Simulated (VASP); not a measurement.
# Zone-centre vibrations of BeS

BeS, cubic, space group F4̄3m (No. 216), a = 4.797 Å. Zone-centre modes computed with LDA in VASP, at the computed lattice constants. Each line is drawn with a width of 10 cm⁻¹, chosen for the plot; the lines are those of transverse modes, and the longitudinal ones of polar modes lie higher.

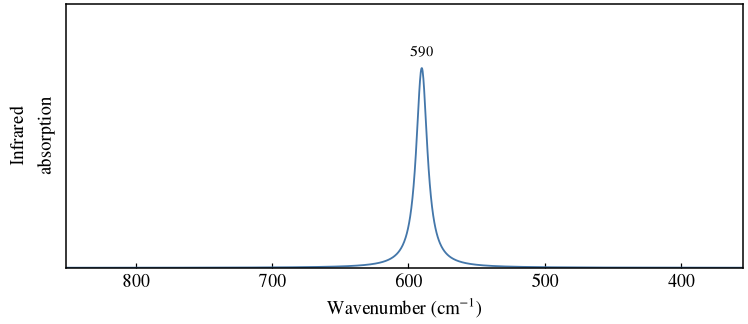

With two atoms in the primitive cell there are 3 optical modes. The two transverse ones lie at 590.2 cm⁻¹; the longitudinal one is lifted by its electric field.

Cost of the run (VASP, DFPT phonons and dielectric response, LDA, BeS, 2 atoms, k-mesh 16×16×16, cutoff 500 eV): 4.2 min of wall time on 4 MPI ranks of AMD EPYC 9R14 (Zen 4), shared host.
